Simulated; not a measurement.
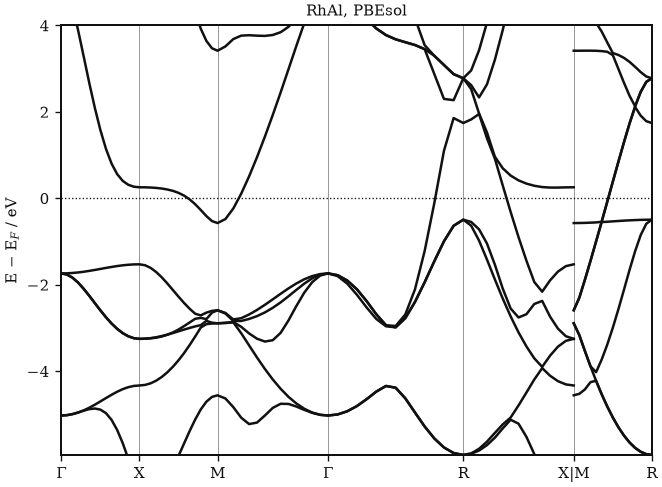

Band structure. Energies are counted from the Fermi level.

Which Bravais lattice do the labels of the path belong to?

A simple cubic lattice: the path Γ–X–M–Γ–R–X|M–R runs through the special points of its Brillouin zone.

System: CsCl-type RhAl, space group Pm-3m (No. 221), 2 atoms in the cell.

```
Rh Al
1.0
     2.97732    0.00000    0.00000
     0.00000    2.97732    0.00000
     0.00000    0.00000    2.97732
Rh Al
1 1
Direct
  0.50000 0.50000 0.50000
  0.00000 0.00000 0.00000
```

Level of theory: PBEsol, built-in PAW, no spin polarisation, no spin-orbit coupling, 8×8×8 k mesh, 420 eV cutoff, Fermi-Dirac smearing of 0.05 eV.

Metal, semiconductor or insulator?

A metal: 2 bands cross the Fermi level along this path.

On which lines of the path do bands cross the Fermi level?

Bands cross the Fermi level on X–M, M–Γ, Γ–R, R–X and M–R, and not on Γ–X.

The PAW data sets were made with another functional. The cell comes from a database of computed structures, and whether it is the stable form of this composition wasn't checked.

The PBEsol band structure behind this (2 atoms in its input) took 1.1 s of wall time on 2 threads of Arm Neoverse V1, with a peak memory of 0.28 GiB. The command was `dft run input.yaml --threads 2 --pin off --max-ram 5632MiB --backend cpu --events-out ev --progress --plain --runs-dir out`. The host was shared, and the program was a development build.
